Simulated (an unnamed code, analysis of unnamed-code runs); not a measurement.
# Reproducing a measured hyperfine coupling: V_K centre in CaF2

Subject: V_K centre in CaF2. Wanted: its hyperfine coupling, in one set-up (PBE0 with 0.1 exact exchange, 24-site cell, PBE lattice, 420 eV, k: the zone centre alone, relaxed with the hybrid). The model is a cell of 24 host atoms. The isotropic coupling follows from the spin density at the nucleus, the nuclear g-factor and the total spin. Exact exchange opens the gap, stiffens bonds and lessens the self-interaction error, at many times the cost.

Measured beforehand: 19F of the F2- molecule, contact part, printed as 267 G: 748.3 MHz, by EPR (spin resonance) (quoted in “Geometry and charge distribution of H centres in the fluorite structure”, 1981, S Parker, K S Song, C R A Catlow and A M Stoneham, quoting earlier work (1974)).

Method: plane-wave PAW DFT, PBE0 form with 0.1 exact exchange; relaxation of all atoms of a defect supercell, in the unnamed code.

In doubt: the hybrid run may have settled on a false gap or state (step 2), so the values of those runs are not to be relied on.

**1. Starting point**

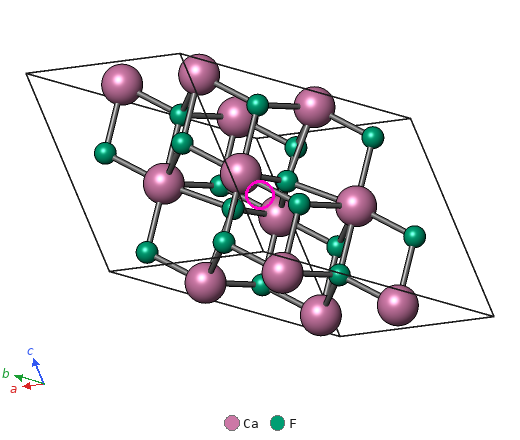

The cell as given, from a free direction (calcium pink, fluorine teal). A ring marks the centre wherever it is empty. Some periodic images of atoms are drawn too.

The cell holds 24 atoms: 8 Ca and 16 F. Cell: a = 7.793 Å, b = 7.793 Å, c = 7.793 Å, α = 60.0°, β = 60.0°, γ = 60.0°. It derives from CaF2 (space group Fm-3m). Nearest the centre at fractional (0.250, 0.250, 0.500): F3 at 0.99 Å, F5 at 0.99 Å, Ca16 at 1.95 Å, Ca10 at 1.95 Å, F8 at 3.08 Å, F14 at 3.08 Å, F12 at 3.08 Å, F15 at 3.08 Å. The cell carries charge +1.

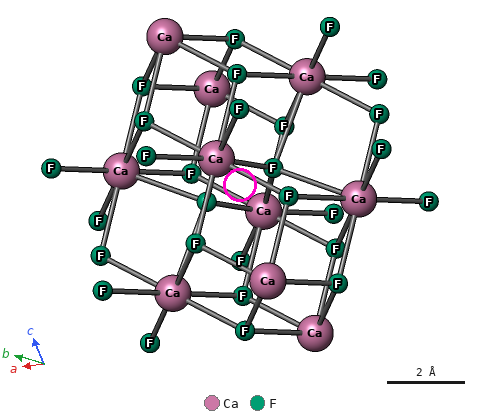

The atoms within 5 Å of the centre. A ring marks the centre wherever it is empty.

The host's primitive cell comes from a first run (plane-wave PAW DFT, PBE; relaxation of the host's cell and atoms): vectors of 3.896, 3.896 and 3.896 Å. That is 13.94 Å³ an atom, 2.7 % over the diffraction cell's volume. The supercell is built on it.

**2. Relaxation, charge +1**

Every later number rests on the structure around the defect, so the atoms are relaxed at the host's lattice first.

relax/input.yaml

```yaml
relax:
  f_tol: 0.02
  max_steps: 80
  escape_saddle: false
crystal:
  lattice:
    - [0.0, 5.51043522, 5.51043522]
    - [5.51043522, 0.0, 5.51043522]
    - [5.51043522, 5.51043522, 0.0]
  atoms:
    - { symbol: Ca, position: [0.0, 0.0, 0.0] }
    - { symbol: F, position: [0.125, 0.125, 0.125] }
    - { symbol: F, position: [0.339567227, 0.339567227, 0.410432773] }
    - { symbol: Ca, position: [0.0, 0.0, 0.5] }
    - { symbol: F, position: [0.160432773, 0.160432773, 0.589567227] }
    - { symbol: F, position: [0.375, 0.375, 0.875] }
    - { symbol: Ca, position: [0.0, 0.5, 0.0] }
    - { symbol: F, position: [0.125, 0.625, 0.125] }
    - { symbol: F, position: [0.375, 0.875, 0.375] }
    - { symbol: Ca, position: [0.0, 0.5, 0.5] }
    - { symbol: F, position: [0.125, 0.625, 0.625] }
    - { symbol: F, position: [0.375, 0.875, 0.875] }
    - { symbol: Ca, position: [0.5, 0.0, 0.0] }
    - { symbol: F, position: [0.625, 0.125, 0.125] }
    - { symbol: F, position: [0.875, 0.375, 0.375] }
    - { symbol: Ca, position: [0.5, 0.0, 0.5] }
    - { symbol: F, position: [0.625, 0.125, 0.625] }
    - { symbol: F, position: [0.875, 0.375, 0.875] }
    - { symbol: Ca, position: [0.5, 0.5, 0.0] }
    - { symbol: F, position: [0.625, 0.625, 0.125] }
    - { symbol: F, position: [0.875, 0.875, 0.375] }
    - { symbol: Ca, position: [0.5, 0.5, 0.5] }
    - { symbol: F, position: [0.625, 0.625, 0.625] }
    - { symbol: F, position: [0.875, 0.875, 0.875] }
total_charge: 1
basis:
  ecutwfc: 420
  xc_grid: 2
hamiltonian:
  xc: { preset: pbe0, exx: 0.1 }
kpoints:
  mp_grid: { grid: [1, 1, 1] }
magnetization:
  spin_polarized: true
  initial_magnetization: 1
  spin_locking: { lock_magnetization: hard }
scf:
  occupations: { method: fermi_dirac, width: 0.01 }
  max_iter: 120
output:
  forces: true
checkpoint:
  write: "../relax.run"
  compress: false
  write_wavefunctions: true
  write_every: 100000
```

On the command line:

```sh
$ dft run input.yaml --threads 2 --pin off --max-ram 3768MiB --backend cpu --events-out ev --progress --plain --runs-dir out
```

Numbers of over 12 decimals in the logs are rounded to 6 here.

The log of the run:

```text
[... repeated set-up lines and file paths are left out, and long positions are rounded to six places ...]
Engine: dft, aarch64-unknown-linux-gnu
Pseudopotentials: kind: paw
Pseudopotential: Ca, paw, valence charge 10, recommended cutoff 420 eV (normal), Ca.paw
Pseudopotential: F, paw, valence charge 7, recommended cutoff 420 eV (normal), F.paw
Functional definition: unnamed
  parameter a_1 = 0.1
  exchange = (1 - a_1)*pbe_x + a_1*exact_x
  correlation = pbe_c
Crystal: 24 atoms, lattice volume = 334.648 Å³
Basis set: ecut = 420 eV, 6567 PW (Γ), exchange–correlation on 108×108×108 points (8 copies of the dense FFT grid, shifted against one another)
Bands: 120, of which v1, the nominal top of the filled ones, is band 96 counted from 1 (95 counted from 0)
Symmetry: 8 space group operations
Space group: Immm (ITA 71), of the structure as read, at distance tolerance 6.9e-5 Å
Magnetic group: BNS 71.533 (UNI 631), of the structure as read, at distance tolerance 6.9e-5 Å
k-points: 1
Non-local potential: Ca, projectors of the file, l = 0: 3, l = 1: 2, l = 2: 2
Non-local potential: F, projectors of the file, l = 0: 2, l = 1: 2, l = 2: 1
PAW form: soft (Blöchl's): semilocal exchange-correlation on the pseudo side does not see the compensation charge
PAW frozen core: Ca, regenerated for the run's functional, and the local potential with it (the file was generated under x = pbe(κ = 0.804, μ = 0.219515), c = pbe(β = 0.066725))
PAW frozen core: F, regenerated for the run's functional, and the local potential with it (the file was generated under x = pbe(κ = 0.804, μ = 0.219515), c = pbe(β = 0.066725))
PAW one-centre angular grid: Ca, 110 points (default); XC on 64 Gauss nodes
PAW one-centre angular grid: F, 110 points (default); XC on 64 Gauss nodes
Initial density: superposition of atomic densities (chi_scale 0.1, normalization cell, long waves kept (reshape's long-wave potential 0.05 eV rms))
Starting moments: Σ|m| = 1 μB on 24 of 24 sites
Initial wavefunctions: pseudopotential atomic-orbital guess
Functional: x = pbe(κ = 0.804, μ = 0.219515), c = pbe(β = 0.066725), warm-up for x = 0.9 pbe(κ = 0.804, μ = 0.219515) + 0.1 exact, c = pbe(β = 0.066725)
iter 1 solved again at ethr=3.98e-2 eV; its pass at ethr=1.00e-1 eV (dr2=7.60e1 eV) is discarded
SCF iter   1: F=—  HF=-27544.789302 eV  |F-HF|=—  |Δ(HF+E_count)|=         —  Δρ=8.06e-2 (↑7.04e-2 ↓8.06e-2)  dr2=7.67e1  dr2_m=7.42e-1  M=1.000 μB ∫|m|=1.072 μB  β_m=0.30  ethr=3.98e-2  ⟨swp⟩=4.0  Hψ=1369  notcnv=0
preconditioner: auto → none  [insulator: Δε(μ)=0.763 eV  Ē_g=15.692 eV  σ=0.010 eV  W_gap=1.00  n_scr=64 (ndim 8)  ℏωp=26.9 eV  f_vac=0.000  D(μ)=0.00/eV (n_scr^D=0)]
SCF iter   2: F=—  HF=-27522.963990 eV  |F-HF|=—  |Δ(HF+E_count)|=    2.18e1  Δρ=3.16e-2 (↑2.37e-2 ↓3.16e-2)  dr2=1.07e1  dr2_m=1.73e-1  M=1.000 μB ∫|m|=1.055 μB  β_m=0.31  ethr=3.98e-2  ⟨swp⟩=7.5  Hψ=664  notcnv=0
SCF iter   3: F=—  HF=-27521.555873 eV  |F-HF|=—  |Δ(HF+E_count)|=    1.41e0  Δρ=3.54e-2 (↑1.25e-2 ↓3.54e-2)  dr2=6.86e0  dr2_m=7.09e-1  M=1.000 μB ∫|m|=1.108 μB  β_m=0.30  ethr=5.60e-3  ⟨swp⟩=9.5  Hψ=663  notcnv=0
SCF iter   4: F=—  HF=-27520.319507 eV  |F-HF|=—  |Δ(HF+E_count)|=    1.24e0  Δρ=1.86e-2 (↑8.63e-3 ↓1.86e-2)  dr2=2.36e0  dr2_m=1.38e-1  M=1.000 μB ∫|m|=1.084 μB  β_m=0.31  ethr=3.59e-3  ⟨swp⟩=7.0  Hψ=561  notcnv=0  defer=2
SCF iter   5: F=—  HF=-27520.289554 eV  |F-HF|=—  |Δ(HF+E_count)|=   3.00e-2  Δρ=1.82e-2 (↑4.73e-3 ↓1.82e-2)  dr2=1.05e0  dr2_m=2.78e-1  M=1.000 μB ∫|m|=1.090 μB  β_m=0.30  ethr=1.24e-3  ⟨swp⟩=6.0  Hψ=547  notcnv=0
SCF iter   6: F=—  HF=-27520.283420 eV  |F-HF|=—  |Δ(HF+E_count)|=   6.13e-3  Δρ=1.51e-2 (↑2.73e-3 ↓1.51e-2)  dr2=7.11e-1  dr2_m=1.95e-1  M=1.000 μB ∫|m|=1.087 μB  β_m=0.49  ethr=5.51e-4  ⟨swp⟩=7.0  Hψ=501  notcnv=0
SCF iter   7: F=—  HF=-27520.327947 eV  |F-HF|=—  |Δ(HF+E_count)|=   4.45e-2  Δρ=1.52e-2 (↑1.46e-3 ↓1.52e-2)  dr2=8.85e-1  dr2_m=1.68e-1  M=1.000 μB ∫|m|=1.105 μB  β_m=0.37  ethr=3.72e-4  ⟨swp⟩=6.5  Hψ=529  notcnv=0
SCF iter   8: F=—  HF=-27520.305750 eV  |F-HF|=—  |Δ(HF+E_count)|=   2.22e-2  Δρ=8.85e-3 (↑1.11e-3 ↓8.85e-3)  dr2=2.97e-1  dr2_m=5.70e-2  M=1.000 μB ∫|m|=1.097 μB  β_m=0.37  ethr=3.72e-4  ⟨swp⟩=2.0  Hψ=480  notcnv=0
SCF iter   9: F=—  HF=-27520.299242 eV  |F-HF|=—  |Δ(HF+E_count)|=   6.51e-3  Δρ=5.70e-3 (↑5.50e-4 ↓5.70e-3)  dr2=1.21e-1  dr2_m=2.40e-2  M=1.000 μB ∫|m|=1.097 μB  β_m=0.37  ethr=1.56e-4  ⟨swp⟩=2.5  Hψ=481  notcnv=0
iter 10 solved again at ethr=1.68e-6 eV; its pass at ethr=6.36e-5 eV (dr2=3.21e-3 eV) is discarded
SCF iter  10: F=—  HF=-27520.295661 eV  |F-HF|=—  |Δ(HF+E_count)|=   3.58e-3  Δρ=1.14e-3 (↑2.12e-4 ↓1.14e-3)  dr2=3.57e-3  dr2_m=9.78e-4  M=1.000 μB ∫|m|=1.096 μB  β_m=0.37  ethr=1.68e-6  ⟨swp⟩=8.0  Hψ=1144  notcnv=0
SCF iter  11: F=—  HF=-27520.295393 eV  |F-HF|=—  |Δ(HF+E_count)|=   2.69e-4  Δρ=4.21e-4 (↑1.25e-4 ↓4.21e-4)  dr2=4.82e-4  dr2_m=1.41e-4  M=1.000 μB ∫|m|=1.097 μB  β_m=0.48  ethr=1.68e-6  ⟨swp⟩=3.0  Hψ=472  notcnv=0
SCF iter  12: F=—  HF=-27520.295443 eV  |F-HF|=—  |Δ(HF+E_count)|=   5.08e-5  Δρ=6.38e-4 (↑7.76e-5 ↓6.38e-4)  dr2=1.22e-3  dr2_m=3.26e-4  M=1.000 μB ∫|m|=1.098 μB  β_m=0.39  ethr=2.53e-7  ⟨swp⟩=4.0  Hψ=526  notcnv=0  recentre
SCF iter  13: F=—  HF=-27520.295391 eV  |F-HF|=—  |Δ(HF+E_count)|=   5.22e-5  Δρ=4.68e-5 (↑4.68e-5 ↓4.51e-5)  dr2=1.18e-5  dr2_m=3.10e-6  M=1.000 μB ∫|m|=1.098 μB  β_m=0.48  ethr=2.53e-7  ⟨swp⟩=4.5  Hψ=459  notcnv=0
SCF iter  14: F=—  HF=-27520.295396 eV  |F-HF|=—  |Δ(HF+E_count)|=   5.08e-6  Δρ=9.94e-5 (↑1.12e-5 ↓9.94e-5)  dr2=3.71e-5  dr2_m=7.43e-6  M=1.000 μB ∫|m|=1.098 μB  β_m=0.48  ethr=6.17e-9  ⟨swp⟩=4.5  Hψ=618  notcnv=0
SCF iter  15: F=—  HF=-27520.295395 eV  |F-HF|=—  |Δ(HF+E_count)|=   1.00e-6  Δρ=5.39e-5 (↑7.64e-6 ↓5.39e-5)  dr2=9.31e-6  dr2_m=2.18e-6  M=1.000 μB ∫|m|=1.098 μB  β_m=0.45  ethr=6.17e-9  ⟨swp⟩=2.5  Hψ=434  notcnv=0
SCF iter  16: F=—  HF=-27520.295395 eV  |F-HF|=—  |Δ(HF+E_count)|=   1.04e-7  Δρ=1.45e-5 (↑6.60e-6 ↓1.45e-5)  dr2=1.26e-6  dr2_m=9.64e-8  M=1.000 μB ∫|m|=1.098 μB  β_m=0.37  ethr=4.88e-9  ⟨swp⟩=2.5  Hψ=434  notcnv=0
SCF iter  17: F=—  HF=-27520.295395 eV  |F-HF|=—  |Δ(HF+E_count)|=   5.89e-8  Δρ=8.07e-6 (↑2.73e-6 ↓8.07e-6)  dr2=1.78e-7  dr2_m=6.69e-8  M=1.000 μB ∫|m|=1.098 μB  β_m=0.46  ethr=6.59e-10  ⟨swp⟩=3.0  Hψ=447  notcnv=0
SCF iter  18: F=-27520.295395 eV  HF=-27520.295395 eV  |F-HF|=7.63e-8  |Δ(HF+E_count)|=   1.32e-8  Δρ=5.81e-6 (↑1.47e-6 ↓5.81e-6)  dr2=9.61e-8  dr2_m=3.10e-8  M=1.000 μB ∫|m|=1.098 μB  ethr=9.34e-11  ⟨swp⟩=3.0  Hψ=443  notcnv=0
SCF 1 converged in 18 iterations: F = -27520.295395 eV  dr2 = 9.61e-8
[...]
relax step   6: F+E_penalty+E_count = -27523.84052094 eV  Δ(F+E_penalty+E_count) = -6.589e-2 eV  max|allowed force component| = 7.618e-2 eV/Å  Δτ_max = 0.0695 Å  (17 SCF iters, dr2 threshold 1.75e-5 eV, accepted)
relax step   7: F+E_penalty+E_count = -27523.84542194 eV  Δ(F+E_penalty+E_count) = -4.901e-3 eV  max|allowed force component| = 2.427e-3 eV/Å  Δτ_max = 0.0192 Å  (15 SCF iters, dr2 threshold 7.30e-7 eV, accepted)
iter 1 solved again at ethr=1.00e-12 eV; its pass at ethr=1.00e-1 eV (dr2=1.00e-9 eV) is discarded
SCF iter   1: F=—  HF=-27523.845422 eV  |F-HF|=—  |Δ(HF+E_count)|=         —  Δρ=9.65e-7 (↑5.51e-7 ↓9.65e-7)  dr2=1.34e-9  dr2_m=1.51e-9  M=1.000 μB ∫|m|=1.154 μB  β_m=0.30  ethr=3.49e-12 (applied; sched 1.00e-12)  ⟨swp⟩=11.0  Hψ=1145  notcnv=0
SCF iter   2: F=-27523.845422 eV  HF=-27523.845422 eV  |F-HF|=2.55e-11  |Δ(HF+E_count)|=  5.82e-11  Δρ=6.40e-7 (↑5.01e-7 ↓6.40e-7)  dr2=2.73e-10  dr2_m=8.78e-10  M=1.000 μB ∫|m|=1.154 μB  ethr=1.68e-12 (applied; sched 1.00e-12)  ⟨swp⟩=2.5  Hψ=434  notcnv=0
SCF 19 converged in 2 iterations: F = -27523.845422 eV  dr2 = 2.73e-10
  Residual-converged pass: ⟨swp⟩=2.0  Hψ=279  notcnv=0  max |occ|·‖R‖ = 6.2e-6 eV (tolerance 6.7e-6 eV)  dr2=2.52e-10  dr2_m=8.91e-10  dr2_onsite=1.75e-10  max |Δocc| = 9.8e-24
hybrid outer 1: dexx = +1.742e-10 eV, tail = 2.65e-9 eV
SCF iter   1: F=—  HF=-27523.845422 eV  |F-HF|=—  |Δ(HF+E_count)|=         —  Δρ=6.30e-7 (↑5.31e-7 ↓6.30e-7)  dr2=2.45e-10  dr2_m=9.00e-10  M=1.000 μB ∫|m|=1.154 μB  β_m=0.30  ethr=6.94e-12  ⟨swp⟩=8.5  Hψ=665  notcnv=0
SCF iter   2: F=-27523.845422 eV  HF=-27523.845422 eV  |F-HF|=6.55e-11  |Δ(HF+E_count)|=  5.09e-11  Δρ=4.12e-7 (↑4.12e-7 ↓3.86e-7)  dr2=8.51e-11  dr2_m=4.32e-10  M=1.000 μB ∫|m|=1.154 μB  ethr=1.66e-12 (applied; sched 1.00e-12)  ⟨swp⟩=2.0  Hψ=431  notcnv=0
SCF 20 converged in 2 iterations: F = -27523.845422 eV  dr2 = 8.51e-11
  Residual-converged pass: ⟨swp⟩=2.0  Hψ=397  notcnv=0  max |occ|·‖R‖ = 5.8e-7 eV (tolerance 6.3e-7 eV)  dr2=8.30e-11  dr2_m=4.34e-10  dr2_onsite=8.50e-11  max |Δocc| = 6.1e-25
hybrid outer 2: dexx = +8.812e-12 eV, tail = 1.21e-9 eV, Δε = 1.44e-6 eV (about 6.23e-6 eV left of the loop's levels), ΔF = 1.35e-5 eV/Å (tail 1.78e-3)
the filled states extend beyond the cell (their overlap across the Brillouin zone is 0.000, against 0 in a metal and nearly 1 for localised states). With one k-point a hybrid's gap, moments and forces can then be wrong. [...]
this state was not tested for a lower state beside it, because the functional holds exact exchange (a hybrid, or Hartree-Fock), whose exchange loop this test does not read (fock_operator); [...]
relax step   8: F+E_penalty+E_count = -27523.84542194 eV  Δ(F+E_penalty+E_count) = -7.349e-10 eV  max|allowed force component| = 2.729e-3 eV/Å  Δτ_max = 0.0000 Å  (4 SCF iters, accepted)
hybrid SCF converged: 2 outer / 4 inner (+0 warm-up), last move |dexx| = 8.81e-12 eV, tail = 1.21e-9 eV
Magnetization: 1.0000 μB (96.0000 up, 95.0000 down)
Absolute magnetization: 1.1550 μB (∫|ρ↑−ρ↓|, with the PAW one-centre terms)
Spin contamination: 0.0014 ħ² per cell (⟨S²⟩ above its minimum at these occupations)
Per-site moments (μB) at R_I (Å): [(-0.00217458, 0.984021), (0.065357, 0.984021), (0.066976, 0.984321), [... 21 left out ...]
Free energy (F): -27523.845422 eV
Harris-Foulkes:  -27523.845422 eV  (|F-HF|=6.55e-11)
Internal energy: -27523.845422 eV  (E = F + TS)
E sigma→0 (E₀):  -27523.845422 eV
Fermi energy:    2.444501 (↑ 6.358613, ↓ 2.444487) eV
--- Per-component energies (eV) ---
  E_band       = -1759.686995
  E_kinetic    = 5538.817035
  E_local      = -14468.095131  (includes V_loc(G=0)·N_el)
  E_nonlocal   = 1669.810242
  E_hartree    = 5146.488775
  E_xc         = -2162.399228
  E_vxc        = -2736.811161  (∫ρ·V_xc dr)
  E_exx        = -293.291013  (= α·E_x^exact, valence–valence)
  E_paw        = -10002.287890  (= ΣΔE_a)
  E_vpaw       = -1469.836033  (= ΣTr[D̂ρ^β])
  E_aug_tail   = 0.032534  (compensation charges beyond the density's cutoff)
  E_ewald      = -12952.265515
  E_core_change = -0.655230  (= ΣΔE_core)
  E_smearing   = -0.000000  (= −TS)
  E_closure    = -0.000000  (closes the sum)
  E_deformation_potential = 14.677890  (in the stress; not in F)
  Σ components = -27523.845422   (vs F -27523.845422, Δ=3.64e-12)
--- Forces (eV/Å), atoms counted from 1 ---
  atom   1  Ca    -0.00145111    -0.00145111    -0.00151676
  atom   2  F     -0.00000000     0.00000000    -0.00115080
  atom   3  F      0.00000000    -0.00000000     0.00272876
  atom   4  Ca     0.00145111     0.00145111    -0.00151676
  atom   5  F      0.00000000    -0.00000000    -0.00272876
  atom   6  F     -0.00000000     0.00000000     0.00115080
  atom   7  Ca     0.00103873    -0.00103873     0.00000000
  atom   8  F      0.00056096     0.00068596     0.00019871
  atom   9  F      0.00068596     0.00056096    -0.00019871
  atom  10  Ca    -0.00037622     0.00037622     0.00000000
  atom  11  F     -0.00068596    -0.00056096     0.00019871
  atom  12  F     -0.00056096    -0.00068596    -0.00019871
  atom  13  Ca    -0.00103873     0.00103873    -0.00000000
  atom  14  F      0.00068596     0.00056096     0.00019871
  atom  15  F      0.00056096     0.00068596    -0.00019871
  atom  16  Ca     0.00037622    -0.00037622     0.00000000
  atom  17  F     -0.00056096    -0.00068596     0.00019871
  atom  18  F     -0.00068596    -0.00056096    -0.00019871
  atom  19  Ca     0.00145111     0.00145111     0.00151676
  atom  20  F      0.00000000     0.00000000     0.00146555
  atom  21  F     -0.00000000     0.00000000    -0.00111448
  atom  22  Ca    -0.00145111    -0.00145111     0.00151676
  atom  23  F     -0.00000000     0.00000000     0.00111448
  atom  24  F      0.00000000     0.00000000    -0.00146555
  max |Σ_I F_I| component: 6.51e-19 eV/Å
--- Band table (eV) ---
  k-point 0 ↑: bands = ["-34.6455", "-34.6161", "-34.6161", "-34.6159", [... 101 left out ...] "12.9726", "12.9758", "12.9759", "12.9760"]
  k-point 0 ↓: bands = ["-34.6484", "-34.6192", "-34.6192", "-34.6189", [... 101 left out ...] "12.9721", "12.9822", "12.9822", "12.9824"]
  guard bands above this table: 11 of the run's 120 bands. The solve was not asked for them (output.publish_guard_bands: true or output.eigenvalues: true publishes all)
--- Relaxed structure (8 steps of the walk, 8 accepted, 0 SCFs on fresh bases) ---
  F+E_penalty+E_count = -27523.84542194 eV   max|allowed force component| = 2.729e-3 eV/Å
  atoms:
    - { symbol: Ca, position: [5.615790497670962e-5, 5.615790497670946e-5, 3.559351535786939e-5] }
    - { symbol: F, position: [0.125056, 0.125056, 0.124944] }
    - { symbol: F, position: [0.374914, 0.374914, 0.375086] }
    - { symbol: Ca, position: [5.615790497670954e-5, 5.615790497670954e-5, 0.499852] }
    - { symbol: F, position: [0.125086, 0.125086, 0.624914] }
    - { symbol: F, position: [0.374944, 0.374944, 0.875056] }
    - { symbol: Ca, position: [2.6727588190611495e-5, 0.499973, 0.0] }
    - { symbol: F, position: [0.124976, 0.625021, 0.124981] }
    - { symbol: F, position: [0.375024, 0.874979, 0.374978] }
    - { symbol: Ca, position: [-0.000109, 0.500109, 0.5] }
    - { symbol: F, position: [0.124976, 0.625021, 0.625022] }
    - { symbol: F, position: [0.375024, 0.874979, 0.875019] }
    - { symbol: Ca, position: [0.499973, 2.6727588190611495e-5, 0.0] }
    - { symbol: F, position: [0.625021, 0.124976, 0.124981] }
    - { symbol: F, position: [0.874979, 0.375024, 0.374978] }
    - { symbol: Ca, position: [0.500109, -0.000109, 0.5] }
    - { symbol: F, position: [0.625021, 0.124976, 0.625022] }
    - { symbol: F, position: [0.874979, 0.375024, 0.875019] }
    - { symbol: Ca, position: [0.499944, 0.499944, -3.559351535786792e-5] }
    - { symbol: F, position: [0.624927, 0.624927, 0.125073] }
    - { symbol: F, position: [0.875055, 0.875055, 0.374945] }
    - { symbol: Ca, position: [0.499944, 0.499944, 0.500148] }
    - { symbol: F, position: [0.624945, 0.624945, 0.625055] }
    - { symbol: F, position: [0.875073, 0.875073, 0.874927] }
```

Wall time 4.5 min (2 threads of Arm Neoverse V2, shared host); peak memory 0.85 GiB; 8.9 min of CPU time.

(Part 1 of 2 ends here.)

[Logs are printed without paths, hosts, clocks, repeated set-up lines and the standing remarks that a program may print on its own settings, such as how far it seeks lower states.]

[Hosts, paths, dates, database ids (printed as entryN), source tags and the programs' standing remarks are cut or masked in the printed files.]

[For some hosts the program warned that the k-mesh of the response run may be too coarse for force constants and the static dielectric constant; such warnings are not shown here.]
